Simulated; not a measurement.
Single-point calculation, with input and output: Na2Au

The run: single-point calculation of Na2Au (I4/mcm, 6 atoms in the cell). Method and program: DFT, PBE, plane waves, PAW, no spin polarisation.

The structure derives from an entry of the Crystallography Open Database. Figures and captions count atoms from 1; the log counts them from 0 in places.

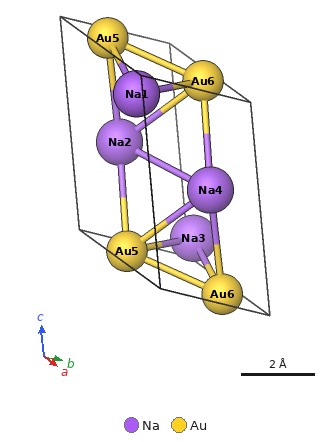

The structure (ball-and-stick view of the cell of the calculation, seen slightly off an axis; atoms are numbered from 1 in the order of the input).

**Results in brief**

```json
{"quantity": "outcome", "value": "converged"}
{"quantity": "space group (tolerance 0.01 Å)", "value": "I4/mcm (140)"}
{"quantity": "electrons treated", "value": "74"}
{"quantity": "free energy", "value": "−32239.6902 eV"}
{"quantity": "Fermi energy", "value": "6.372 eV"}
{"quantity": "gap on the k-point mesh", "value": "none (metallic)"}
{"quantity": "pressure", "value": "0.00 GPa"}
{"quantity": "largest force (length of the vector)", "value": "under 0.001 eV/Å"}
{"quantity": "hardware", "value": "1 thread of Arm Neoverse V1, 24 GiB of memory available, shared host"}
{"quantity": "wall time", "value": "99 s"}
{"quantity": "peak memory", "value": "0.54 GiB"}
```

**Remarks**

These settings are looser than, or depart from, a standard set-up, so the numbers are not reference values for this system. Results for this metal are sensitive to the k-point mesh. The program warns: the cutoff is below the recommended one. Spin–orbit coupling is left out, which matters for Au.

**Input**
```yaml
crystal:
  lattice:
    - [-3.6588014834, 3.6588014834, 2.8835582697]
    - [3.6588014834, -3.6588014834, 2.8835582697]
    - [3.6588014834, 3.6588014834, -2.8835582697]
  atoms:
    - { symbol: Na, position: [0.6725270873, 0.1725270873, 0.8450541747] }
    - { symbol: Na, position: [0.1725270873, 0.3274729127, 0.5] }
    - { symbol: Na, position: [0.3274729127, 0.8274729127, 0.1549458253] }
    - { symbol: Na, position: [0.8274729127, 0.6725270873, 0.5] }
    - { symbol: Au, position: [0.25, 0.25, 0.0] }
    - { symbol: Au, position: [0.75, 0.75, 0.0] }
basis:
  ecutwfc: 240.0
kpoints:
  mp_grid: { grid: [8, 8, 8] }
  band_path:
    path:
      - [[0.0, 0.0, 0.0], [0.0, 0.0, 0.5], [-0.5, 0.5, 0.5], [0.0, 0.0, 0.0], [0.40528152, 0.40528152, -0.40528152]]
      - [[-0.40528152, 0.59471848, 0.40528152], [-0.5, 0.5, 0.5]]
      - [[0.0, 0.0, 0.5], [0.25, 0.25, 0.25], [0.0, 0.5, 0.0], [0.0, 0.0, 0.0]]
    npoints: 14
hamiltonian:
  xc: pbe
scf:
  occupations: { method: fermi_dirac, width: 0.15 }
  n_extra_bands: 15
output:
  forces: true
  stress: true
  eigenvalues: true
  populations: true
  dos: { projected: true, de: 0.02, nscf_kmesh: { grid: [12, 12, 12] } }
  bader: true
  write_density: true
  write_potential: true
  elf: true
  volumetric_format: npy
```

Launched with:
```bash
dft run input.yaml --threads 1 --pin off --max-ram 2560MiB --backend cpu --events-out ev --progress --plain --runs-dir out
```

**The program's output**
```
Warning: basis.ecutwfc = 240 eV is below the records' recommended 420 eV, and the density's cutoff is lower with it unless basis.ecutrho_ratio is high enough to keep the records' density cutoff: compare with a run at a higher cutoff
scf.n_extra_bands = 15 over 37 filled bands (N_el = 74.0): the run solves 52 bands
Engine: dft, aarch64-unknown-linux-gnu
Pseudopotentials: kind: paw
Pseudopotential: Na, paw, valence charge 9, recommended cutoff 420 eV (normal), Na.paw
Pseudopotential: Au, paw, valence charge 19, recommended cutoff 420 eV (normal), Au.paw
Functional definition: PBE
  parameter kappa = 0.804
  parameter beta = 0.06672455060314922
  exchange = pbe_x(kappa = kappa, mu = beta*pi^2/3)
  correlation = pbe_c(beta = beta)
Crystal: 6 atoms, lattice volume = 154.407 Å³
Basis set: ecut = 240 eV, 1311 PW (Γ), exchange–correlation on 60×60×60 points (8 copies of the dense FFT grid, shifted against one another)
Bands: 52, of which v1, the nominal top of the filled ones, is band 37 counted from 1 (36 counted from 0)
Symmetry: 16 space group operations
Space group: I4/mcm (ITA 140), of the structure as read, at distance tolerance 5.4e-5 Å
k-points: 59 of 512
Non-local potential: Na, projectors of the file, l = 0: 3, l = 1: 2, l = 2: 1
Non-local potential: Au, projectors of the file, l = 0: 3, l = 1: 2, l = 2: 2, l = 3: 1
PAW form: soft (Blöchl's): semilocal exchange-correlation on the pseudo side does not see the compensation charge
PAW one-centre angular grid: Na, 110 points (default); XC on 64 Gauss nodes
PAW one-centre angular grid: Au, 590 points (default); XC on 64 Gauss nodes
Initial density: superposition of atomic densities (neutral atoms: chi_scale 0, normalization atom), corrected by the library's trained network
Initial wavefunctions: pseudopotential atomic-orbital guess
Functional: x = pbe(κ = 0.804, μ = 0.2195149727645171), c = pbe(β = 0.06672455060314922)
SCF iter   1: F=—  HF=-32239.877682 eV  |F-HF|=—  |Δ(HF+E_count)|=         —  Δρ=2.67e-2  dr2=4.56e-1  ethr=1.77e-3  ⟨swp⟩=8.7  Hψ=12699  notcnv=0  defer=160
preconditioner: auto → LDOS  [metal: Δε(μ)=0.020 eV  Ē_g=9.211 eV  σ=0.150 eV  W_gap=0.03  n_scr=34 (ndim 8)  ℏωp=15.2 eV  f_vac=0.019  D(μ)=1.74/eV (n_scr^D=12)  β→1.0]
SCF iter   2: F=—  HF=-32239.907973 eV  |F-HF|=—  |Δ(HF+E_count)|=   3.03e-2  Δρ=2.11e-2  dr2=6.53e-1  ethr=6.17e-4  ⟨swp⟩=2.0  Hψ=6378  notcnv=0  defer=234
SCF iter   3: F=—  HF=-32239.691465 eV  |F-HF|=—  |Δ(HF+E_count)|=   2.17e-1  Δρ=2.36e-3  dr2=7.63e-3  ethr=6.17e-4  ⟨swp⟩=2.2  Hψ=5657  notcnv=0  defer=234
SCF iter   4: F=—  HF=-32239.689943 eV  |F-HF|=—  |Δ(HF+E_count)|=   1.52e-3  Δρ=5.32e-4  dr2=1.77e-4  ethr=1.03e-5  ⟨swp⟩=2.5  Hψ=5848  notcnv=0  defer=221
SCF iter   5: F=—  HF=-32239.689913 eV  |F-HF|=—  |Δ(HF+E_count)|=   2.95e-5  Δρ=7.48e-5  dr2=1.31e-5  ethr=2.40e-7  ⟨swp⟩=2.0  Hψ=4504  notcnv=0  defer=221
SCF iter   6: F=—  HF=-32239.690155 eV  |F-HF|=—  |Δ(HF+E_count)|=   2.42e-4  Δρ=1.49e-5  dr2=8.52e-7  ethr=1.77e-8  ⟨swp⟩=2.0  Hψ=3899  notcnv=0  defer=221
SCF iter   7: F=-32239.690155 eV  HF=-32239.690155 eV  |F-HF|=1.29e-8  |Δ(HF+E_count)|=   5.05e-9  Δρ=3.41e-6  dr2=2.09e-8  ethr=1.35e-10  ⟨swp⟩=16.4  Hψ=20364  notcnv=0
SCF 1 converged in 7 iterations: F = -32239.690155 eV  dr2 = 2.09e-8
  greatest PAW one-centre occupation: 1.026 electrons in one spin orbital (limit 2), on the Na atom at site 3 (counted from 0), in its partial waves of l = 1
```

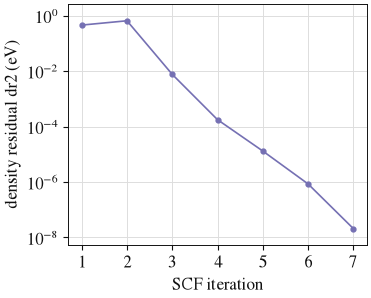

Convergence of the self-consistent field: density residual dr2 against the SCF iteration. The residual falls almost steadily, with no more than small rises.

```
NSCF: frozen V_eff on 115 k-points
NSCF: frozen V_eff on 163 k-points
SCF converged after 7 iterations
Free energy (F): -32239.690155 eV
Harris-Foulkes:  -32239.690155 eV  (|F-HF|=1.29e-8)
Internal energy: -32239.560494 eV  (E = F + TS)
E sigma→0 (E₀):  -32239.625324 eV
Entropy (-TS):   -0.129661 eV (-21.610 meV/atom)
Fermi energy:    6.371630 eV
--- Per-component energies (eV) ---
  E_band       = -1751.485968
  E_kinetic    = 1731.624371
  E_local      = -11543.945240  (includes V_loc(G=0)·N_el)
  E_nonlocal   = 571.864514
  E_hartree    = 4566.952718
  E_xc         = -619.973799
  E_vxc        = -760.948188  (∫ρ·V_xc dr)
  E_paw        = -20458.574976  (= ΣΔE_a)
  E_vpaw       = -883.982011  (= ΣTr[D̂ρ^β])
  E_aug_tail   = 0.004469  (compensation charges beyond the density's cutoff)
  E_ewald      = -6487.512551
  E_smearing   = -0.129661  (= −TS)
  E_closure    = 0.000000  (closes the sum)
  Σ components = -32239.690155   (vs F -32239.690155, Δ=0.00e0)
--- Forces (eV/Å), atoms counted from 1 ---
  atom   1  Na     0.00003147     0.00003147     0.00000000
  atom   2  Na    -0.00003147     0.00003147    -0.00000000
  atom   3  Na    -0.00003147    -0.00003147    -0.00000000
  atom   4  Na     0.00003147    -0.00003147     0.00000000
  atom   5  Au     0.00000000     0.00000000    -0.00000000
  atom   6  Au    -0.00000000     0.00000000     0.00000000
  max |Σ_I F_I| component: 4.77e-18 eV/Å
--- Stress (GPa, compression-positive) ---
        0.005731      -0.000000      -0.000000
       -0.000000       0.005731       0.000000
       -0.000000       0.000000      -0.009416
  P = ⅓ Tr σ = 0.0007 GPa (0.007 kbar)
--- Band table (eV; the first three rows and the last of 59) ---
  k-point 0: bands = ["-99.7798", "-99.7726", "-50.9893", "-50.9067", "-50.9067", "-50.8940", "-50.8832", "-50.8832", "-46.4814", "-46.4784", "-46.4748", "-46.4748", "-18.4059", "-18.4059", "-18.3672", "-18.3611", "-18.3611", "-18.3538", "-18.3500", "-18.3494", "-18.3111", "-18.3111", "-18.2952", "-18.2829", "0.2246", "1.5316", "1.6170", "1.6170", "2.0905", "2.3577", "2.6169", "2.6881", "3.1463", "3.3109", "3.3109", "7.2205", "7.3626", "7.3626", "7.7484", "7.8962", "9.0244", "9.0244", "9.5758", "10.1700", "11.3571", "11.6420", "11.6420", "14.1624", "14.1624", "14.3212", "14.8406", "19.1157"]
  k-point 1: bands = ["-99.7789", "-99.7742", "-50.9838", "-50.9067", "-50.9048", "-50.9019", "-50.8886", "-50.8857", "-46.4811", "-46.4779", "-46.4757", "-46.4756", "-18.4037", "-18.3977", "-18.3805", "-18.3743", "-18.3609", "-18.3595", "-18.3468", "-18.3255", "-18.3186", "-18.3110", "-18.3063", "-18.2939", "0.2597", "1.5777", "1.6302", "1.6336", "2.1002", "2.3490", "2.5800", "2.6472", "3.0993", "3.3211", "3.3402", "6.2519", "7.4352", "7.6768", "7.7776", "8.0978", "8.7592", "9.3569", "9.7925", "10.5838", "11.2479", "11.6323", "11.8274", "13.4489", "13.6659", "15.4742", "15.6981", "18.1989"]
  k-point 2: bands = ["-99.7783", "-99.7737", "-50.9734", "-50.9102", "-50.9029", "-50.9006", "-50.8920", "-50.8789", "-46.4804", "-46.4774", "-46.4760", "-46.4746", "-18.4002", "-18.3851", "-18.3829", "-18.3709", "-18.3680", "-18.3538", "-18.3310", "-18.3176", "-18.3111", "-18.3089", "-18.3074", "-18.3007", "0.3344", "1.6170", "1.6814", "1.7042", "2.1668", "2.3085", "2.5981", "2.5983", "3.0737", "3.3400", "3.3526", "5.2333", "7.4544", "7.6204", "7.6991", "8.3823", "8.5861", "10.0204", "10.1514", "11.0169", "11.3409", "11.4173", "12.3341", "13.5635", "13.6567", "16.4572", "16.7232", "16.8118"]
  k-point 58: bands = ["-99.7767", "-99.7739", "-50.9688", "-50.9004", "-50.9004", "-50.8959", "-50.8959", "-50.8771", "-46.4780", "-46.4780", "-46.4748", "-46.4747", "-18.3926", "-18.3877", "-18.3665", "-18.3607", "-18.3607", "-18.3433", "-18.3408", "-18.3220", "-18.3220", "-18.2924", "-18.2891", "-18.2891", "0.5102", "1.7147", "1.7147", "2.1283", "2.3837", "2.5375", "2.5805", "2.6021", "2.8225", "3.3672", "3.3672", "5.2046", "5.2046", "6.4040", "6.5376", "6.9365", "11.1393", "11.1393", "11.5801", "11.6043", "13.2487", "14.0598", "14.0598", "14.3046", "15.6884", "15.6884", "16.3307", "16.3307"]
--- Löwdin populations: 6 sites ---
  site symbol       q [e]
     0     Na      8.7813
     1     Na      8.7813
     2     Na      8.7813
     3     Na      8.7813
     4     Au     19.2648
     5     Au     19.2648
  spilling = 0.004664 (of n_electrons = 74.000000)
--- Bader charges: 6 sites ---
  site symbol  charge [e]  shift [e] shared [e]
     0     Na      0.6535     0.0001     0.6535
     1     Na      0.6562     0.0001     0.6536
     2     Na      0.6535     0.0001     0.6535
     3     Na      0.6562     0.0001     0.6536
     4     Au     -1.3073     0.0003    -1.3073
     5     Au     -1.3069     0.0003    -1.3069
  maxima off the nuclei: 6, with 0.0052 electrons
  on the straight line to a nucleus their density falls by 4.0e-4 to 1.2e-3 of itself; PAW files or a low cutoff
  can make one that falls by little (a run on other files and one at a higher cutoff tell): if they did, read the shared
  charge, to which what the maxima have on the atom's side is counted
  estimated error of the sums over rays = 4.7e-4 e
```
